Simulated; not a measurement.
# CH6GaOSi radical: single points with varied inputs

How do the results and run time of CH6GaOSi radical respond when the settings are drawn wide?

The runs use an electronic-structure code, Gaussian basis; the settings change from run to run.

**1. The geometry**

An earlier PBE0-D4 in a triple-zeta def2 set relaxation fixed the geometry.

SMILES `[CH3][Ga][O][SiH3]`, 10 atoms, charge 0, spin multiplicity 2.

Atoms are counted from 1 here; the program's logs count them from 0.

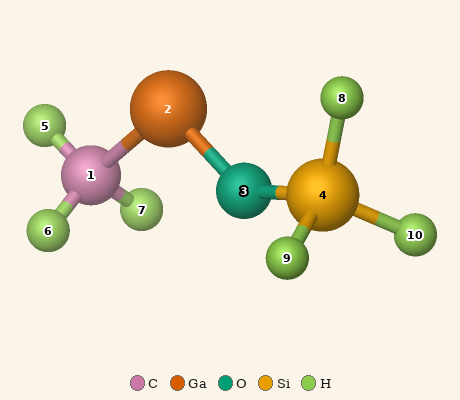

The geometry (carbon pink, gallium orange, oxygen teal, silicon amber, hydrogen green); atoms are numbered from 1 in the order of the file.

Geometry (Å):

```xyz
10
CH6GaOSi
C     0.3926    2.4280    0.2915
Ga   -0.1477    0.6596    1.0567
O    -0.0878   -0.6673   -0.1637
Si   -0.3468   -2.2642   -0.3477
H     0.3362    3.2248    1.0299
H    -0.2752    2.6363   -0.5471
H     1.4149    2.3231   -0.0783
H    -0.7798   -2.9048    0.9282
H    -1.4071   -2.4987   -1.3661
H     0.9006   -2.9369   -0.8034
```

**2. PBE/def2-mTZVP**

This run has charge +1, multiplicity 1, atoms shaken by 0.08 Å, high accuracy.

The input, in.yaml:

```yaml
crystal:
  periodic: [false, false, false]
  atoms:
    - {symbol: C, position_ang: [0.285770, 2.596310, 0.245392]}
    - {symbol: Ga, position_ang: [-0.210734, 0.659106, 1.015041]}
    - {symbol: O, position_ang: [-0.229363, -0.612423, -0.234467]}
    - {symbol: Si, position_ang: [-0.357148, -2.169768, -0.356117]}
    - {symbol: H, position_ang: [0.242858, 3.116313, 0.797720]}
    - {symbol: H, position_ang: [-0.162235, 2.623214, -0.682796]}
    - {symbol: H, position_ang: [1.375132, 2.292399, -0.085591]}
    - {symbol: H, position_ang: [-0.696255, -2.865118, 0.930957]}
    - {symbol: H, position_ang: [-1.488609, -2.504576, -1.401698]}
    - {symbol: H, position_ang: [0.819536, -2.902316, -0.698757]}
basis:
  gaussian: {orbitals: def2-mTZVP}
total_charge: 1
hamiltonian: {xc: {name: PBE}}
accuracy: high
```

Started as:

```
dft run in.yaml --threads 4 --pin off --events-out ev --progress --plain --max-ram 10444MiB
```

Log:

```text
Functional definition: PBE
  name "PBE"
  cite "Perdew, Burke & Ernzerhof, Phys. Rev. Lett. 77, 3865 (1996) doi:10.1103/PhysRevLett.77.3865"
  parent pbe
  parameter kappa = 0.804
  parameter beta = 0.06672455060314922
  exchange = pbe_x(kappa = kappa, mu = beta*pi^2/3)
  correlation = pbe_c(beta = beta)
2364 factors; integrals over basis functions are off by at most 1.6e-8 eV
mean field evaluation 1: about -63373.1218 eV, gradient 1.4e2 eV
mean field evaluation 2: about -63166.9487 eV, gradient 2.7e2 eV
mean field evaluation 4: about -63403.3101 eV, gradient 5.7e1 eV
mean field evaluation 8: about -63411.3067 eV, gradient 5.5e-1 eV
mean field evaluation 16: about -63411.3052 eV, gradient 1.3e-3 eV
mean field evaluation 32: about -63410.9198 eV, gradient 6.0e0 eV
mean field -63411.30521231 eV, -2330.3224848261 hartree, gradient 4.5e-8 eV, S^2 0.000000; 1 other end points of the search recorded, 0 dependent functions left out
reference -63411.30521694 eV, -2330.3224849961 hartree; 32, 32 occupied and 87, 87 virtual orbitals, 2364 factors
Total energy: -63411.30521694 eV, -2330.3224849961 hartree
```

It took 2.8 s on 4 threads of AMD EPYC 7B13, shared host; peak memory 0.35 GiB.

**3. RPBE/def2-SVPD**

This run has density fitting with def2-universal-jkfit, D4 dispersion, high accuracy.

The input, in.yaml:

```yaml
crystal:
  periodic: [false, false, false]
  atoms:
    - {symbol: C, position_ang: [0.392633, 2.427961, 0.291513]}
    - {symbol: Ga, position_ang: [-0.147652, 0.659648, 1.056707]}
    - {symbol: O, position_ang: [-0.087768, -0.667278, -0.163673]}
    - {symbol: Si, position_ang: [-0.346819, -2.264194, -0.347706]}
    - {symbol: H, position_ang: [0.336169, 3.224830, 1.029935]}
    - {symbol: H, position_ang: [-0.275179, 2.636273, -0.547135]}
    - {symbol: H, position_ang: [1.414886, 2.323062, -0.078334]}
    - {symbol: H, position_ang: [-0.779751, -2.904762, 0.928171]}
    - {symbol: H, position_ang: [-1.407087, -2.498659, -1.366110]}
    - {symbol: H, position_ang: [0.900569, -2.936892, -0.803356]}
basis:
  gaussian: {orbitals: def2-SVPD, fitting: {mean_field: def2-universal-jkfit}}
magnetization: {spin_polarized: true, initial_magnetization: 1}
hamiltonian: {xc: {name: RPBE}, dispersion: d4}
accuracy: high
output: {forces: true}
```

Launched as before.

Log, shortened:

```text
Functional definition: RPBE
  name "RPBE"
  cite "Hammer, Hansen & Nørskov, Phys. Rev. B 59, 7413 (1999) doi:10.1103/PhysRevB.59.7413"
  cite "Perdew, Burke & Ernzerhof, Phys. Rev. Lett. 77, 3865 (1996) doi:10.1103/PhysRevLett.77.3865"
[...]
654 factors; integrals over basis functions are off by at most 3.5e-1 eV
[...]
mean field -63423.91440135 eV, -2330.7858639765 hartree, gradient 4.0e-8 eV, S^2 0.752609; 0 other end points of the search recorded, 0 dependent functions left out
[...]
reference -63423.91440699 eV, -2330.7858641836 hartree; 33, 32 occupied and 120, 121 virtual orbitals, 654 factors
Total energy: -63424.57697146 eV, -2330.8102129789 hartree
Atom 0 at     0.392633     2.427961     0.291513 Å, force    -0.052512    -0.146353     0.091499 eV/Å
Atom 1 at    -0.147652     0.659648     1.056707 Å, force    -0.126775     0.318543     0.725819 eV/Å
Atom 2 at    -0.087768    -0.667278    -0.163673 Å, force     0.311038     1.124607    -0.366603 eV/Å
Atom 3 at    -0.346819    -2.264194    -0.347706 Å, force    -0.234198    -1.421999    -0.152214 eV/Å
Atom 4 at     0.336169     3.224830     1.029935 Å, force    -0.027641     0.400272     0.368758 eV/Å
Atom 5 at    -0.275179     2.636273    -0.547135 Å, force    -0.331971     0.099774    -0.420694 eV/Å
Atom 6 at     1.414886     2.323062    -0.078334 Å, force     0.507751    -0.056514    -0.187751 eV/Å
Atom 7 at    -0.779751    -2.904762     0.928171 Å, force    -0.091335    -0.133298     0.270477 eV/Å
Atom 8 at    -1.407087    -2.498659    -1.366110 Å, force    -0.227176    -0.045117    -0.225637 eV/Å
Atom 9 at     0.900569    -2.936892    -0.803356 Å, force     0.272818    -0.139915    -0.103656 eV/Å
Dipole moment:     0.031888     0.372772     0.155190 e Å
```

Run time: 4.8 s. Hardware: 4 threads of AMD EPYC 7B13, shared host; peak memory 0.33 GiB.

Largest force 1.449 eV/Å, dipole 1.95 D, ⟨S²⟩ 0.753.

**4. r2SCAN50/aug-cc-pVTZ**

Options: a grid of angular degree 11, high accuracy, the search for lower states set to off.

in.yaml, as its differences from that of step 3:

```diff
@@ -14,6 +14,7 @@
 basis:
-  gaussian: {orbitals: def2-SVPD, fitting: {mean_field: def2-universal-jkfit}}
+  gaussian: {orbitals: aug-cc-pVTZ, final_grid: {core_spheres: 5, valence_spheres: 4, degree: 11}}
 magnetization: {spin_polarized: true, initial_magnetization: 1}
-hamiltonian: {xc: {name: RPBE}, dispersion: d4}
+hamiltonian: {xc: {name: r2SCAN50}}
 accuracy: high
+scf: {lower_state_search: off}
 output: {forces: true}
```

Same command.

Log, shortened:

```text
Functional definition: r2SCAN50
  name "r2SCAN50"
  cite "Bursch, Neugebauer, Ehlert & Grimme, J. Chem. Phys. 156, 134105 (2022) doi:10.1063/5.0086040"
  cite "Furness, Kaplan, Ning, Perdew & Sun, J. Phys. Chem. Lett. 11, 8208 (2020) doi:10.1021/acs.jpclett.0c02405"
  cite "Furness, Kaplan, Ning, Perdew & Sun, J. Phys. Chem. Lett. 11, 9248 (2020) doi:10.1021/acs.jpclett.0c03077"
  parent r2scan
[...]
5217 factors; integrals over basis functions are off by at most 5.4e-9 eV
[...]
mean field -63436.11382867 eV, -2331.2341846612 hartree, gradient 1.9e-8 eV, S^2 0.758728; 0 other end points of the search recorded, 0 dependent functions left out
[...]
reference -63436.11383204 eV, -2331.2341847851 hartree; 33, 32 occupied and 306, 307 virtual orbitals, 5217 factors
Total energy: -63436.11383204 eV, -2331.2341847851 hartree
[...]
Atom 1 at    -0.147652     0.659648     1.056707 Å, force     0.079631    -0.235352    -0.477753 eV/Å
Atom 2 at    -0.087768    -0.667278    -0.163673 Å, force    -0.093998     0.002643     0.370751 eV/Å
Atom 3 at    -0.346819    -2.264194    -0.347706 Å, force     0.054901     0.224610    -0.037717 eV/Å
Atom 4 at     0.336169     3.224830     1.029935 Å, force     0.028359    -0.204458    -0.219126 eV/Å
Atom 5 at    -0.275179     2.636273    -0.547135 Å, force     0.200459    -0.119192     0.328877 eV/Å
Atom 6 at     1.414886     2.323062    -0.078334 Å, force    -0.360598    -0.014902     0.165004 eV/Å
Atom 7 at    -0.779751    -2.904762     0.928171 Å, force     0.047355     0.072095    -0.150455 eV/Å
Atom 8 at    -1.407087    -2.498659    -1.366110 Å, force     0.134590     0.026656     0.133679 eV/Å
Atom 9 at     0.900569    -2.936892    -0.803356 Å, force    -0.160869     0.076656     0.064708 eV/Å
Dipole moment:     0.019521     0.376481     0.205565 e Å
Checks for a lower state left out: stability, starts, cluster_reference, orbital_swaps, neighbouring_geometries, increment
```

Wall time 38 s (4 threads of AMD EPYC 7B13, shared host); peak memory 3.7 GiB.

Largest force 0.538 eV/Å, dipole 2.06 D, ⟨S²⟩ 0.759.

**5. revPBE0/def2-TZVP**

Options: atoms shaken by 0.03 Å, a point charge of 0.50 e beside it, D4 dispersion.

The input, in.yaml:

```yaml
crystal:
  periodic: [false, false, false]
  atoms:
    - {symbol: C, position_ang: [0.404802, 2.486962, 0.292301]}
    - {symbol: Ga, position_ang: [-0.220503, 0.698904, 1.079770]}
    - {symbol: O, position_ang: [-0.089557, -0.639338, -0.220689]}
    - {symbol: Si, position_ang: [-0.315824, -2.234796, -0.309335]}
    - {symbol: H, position_ang: [0.343600, 3.197969, 1.041470]}
    - {symbol: H, position_ang: [-0.285600, 2.658925, -0.505481]}
    - {symbol: H, position_ang: [1.330794, 2.318437, -0.116134]}
    - {symbol: H, position_ang: [-0.771567, -2.935518, 0.974041]}
    - {symbol: H, position_ang: [-1.408955, -2.466138, -1.378897]}
    - {symbol: H, position_ang: [0.868120, -2.953361, -0.837474]}
basis:
  gaussian: {orbitals: def2-TZVP, point_charges: [{charge: 0.50, position_ang: [6.001, -0.587, -0.017]}]}
magnetization: {spin_polarized: true, initial_magnetization: 1}
hamiltonian: {xc: {name: revPBE0}, dispersion: d4}
output: {forces: true}
```

Same command.

Log, shortened:

```text
Functional definition: revPBE0
  name "revPBE0"
  cite "Zhang & Yang, Phys. Rev. Lett. 80, 890 (1998) doi:10.1103/PhysRevLett.80.890"
  cite "Adamo & Barone, J. Chem. Phys. 110, 6158 (1999) doi:10.1063/1.478522"
  cite "Perdew, Burke & Ernzerhof, Phys. Rev. Lett. 77, 3865 (1996) doi:10.1103/PhysRevLett.77.3865"
[...]
1276 factors; their error is unknown
[...]
mean field -63433.00221229 eV, -2331.1198348683 hartree, gradient 7.3e-5 eV, S^2 0.755838; 0 other end points of the search recorded, 0 dependent functions left out
[...]
reference -63433.00225683 eV, -2331.1198365055 hartree; 33, 32 occupied and 150, 151 virtual orbitals, 1276 factors
Total energy: -63433.45073332 eV, -2331.1363177124 hartree
Atom 0 at     0.404802     2.486962     0.292301 Å, force    -2.082772    -1.778081     0.144770 eV/Å
Atom 1 at    -0.220503     0.698904     1.079770 Å, force     0.149091    -0.379515    -0.764032 eV/Å
Atom 2 at    -0.089557    -0.639338    -0.220689 Å, force     0.268951     1.066143     1.002983 eV/Å
Atom 3 at    -0.315824    -2.234796    -0.309335 Å, force    -1.403772    -0.983137    -0.780919 eV/Å
Atom 4 at     0.343600     3.197969     1.041470 Å, force     0.100433     1.592638     1.319104 eV/Å
Atom 5 at    -0.285600     2.658925    -0.505481 Å, force    -0.643933     0.281153    -0.527187 eV/Å
Atom 6 at     1.330794     2.318437    -0.116134 Å, force     2.499259    -0.270274    -0.778831 eV/Å
Atom 7 at    -0.771567    -2.935518     0.974041 Å, force     0.285776     0.452959    -0.411272 eV/Å
Atom 8 at    -1.408955    -2.466138    -1.378897 Å, force     0.510677     0.008865     0.668491 eV/Å
Atom 9 at     0.868120    -2.953361    -0.837474 Å, force     0.318021     0.024007     0.138979 eV/Å
Dipole moment:    -0.043340     0.511885     0.315098 e Å
```

It took 3.6 s on 4 threads of AMD EPYC 7B13, shared host; peak memory 0.63 GiB.

Largest force 2.742 eV/Å, dipole 2.89 D, ⟨S²⟩ 0.756.

**6. wPBEh/cc-pVDZ**

Options: charge +1, multiplicity 1, atoms shaken by 0.03 Å, density fitting with cc-pVTZ-jkfit, a grid of angular degree 23, the search for lower states set to light.

The input, in.yaml:

```yaml
crystal:
  periodic: [false, false, false]
  atoms:
    - {symbol: C, position_ang: [0.379083, 2.437652, 0.282412]}
    - {symbol: Ga, position_ang: [-0.179504, 0.652125, 1.091678]}
    - {symbol: O, position_ang: [-0.109921, -0.650211, -0.136814]}
    - {symbol: Si, position_ang: [-0.358404, -2.324961, -0.354679]}
    - {symbol: H, position_ang: [0.271067, 3.247399, 1.074273]}
    - {symbol: H, position_ang: [-0.269360, 2.614754, -0.509325]}
    - {symbol: H, position_ang: [1.435753, 2.302807, -0.030964]}
    - {symbol: H, position_ang: [-0.773805, -2.911157, 0.941551]}
    - {symbol: H, position_ang: [-1.405864, -2.436096, -1.358279]}
    - {symbol: H, position_ang: [0.837874, -2.909044, -0.803602]}
basis:
  gaussian: {orbitals: cc-pVDZ, fitting: {mean_field: cc-pVTZ-jkfit}, final_grid: {core_spheres: 8, valence_spheres: 7, degree: 23}}
total_charge: 1
hamiltonian: {xc: {name: wPBEh}}
scf: {lower_state_search: light}
```

Launched as before.

Log, shortened:

```text
Functional definition: wPBEh
  name "wPBEh"
  cite "Heyd, Scuseria & Ernzerhof, J. Chem. Phys. 118, 8207 (2003) doi:10.1063/1.1564060"
  cite "Krukau, Vydrov, Izmaylov & Scuseria, J. Chem. Phys. 125, 224106 (2006) doi:10.1063/1.2404663"
  cite "Heyd & Scuseria, J. Chem. Phys. 120, 7274 (2004) doi:10.1063/1.1668634"
  cite "Ernzerhof & Perdew, J. Chem. Phys. 109, 3313 (1998) doi:10.1063/1.476928"
  cite "Perdew, Burke & Ernzerhof, Phys. Rev. Lett. 77, 3865 (1996) doi:10.1103/PhysRevLett.77.3865"
  parent pbe
[...]
666 factors; integrals over basis functions are off by at most 1.1e-1 eV
666 factors; integrals over basis functions are off by at most 1.8e-7 eV
[...]
mean field -63416.22820603 eV, -2330.5034015083 hartree, gradient 3.0e-5 eV, S^2 0.000000; 0 other end points of the search recorded, 0 dependent functions left out
reference -63416.22824579 eV, -2330.5034029694 hartree; 32, 32 occupied and 71, 71 virtual orbitals, 666 factors
Total energy: -63416.22824579 eV, -2330.5034029694 hartree
```

Wall time 0.8 s (4 threads of AMD EPYC 7B13, shared host); peak memory 0.27 GiB.

(Continued in part 2 of 2.)
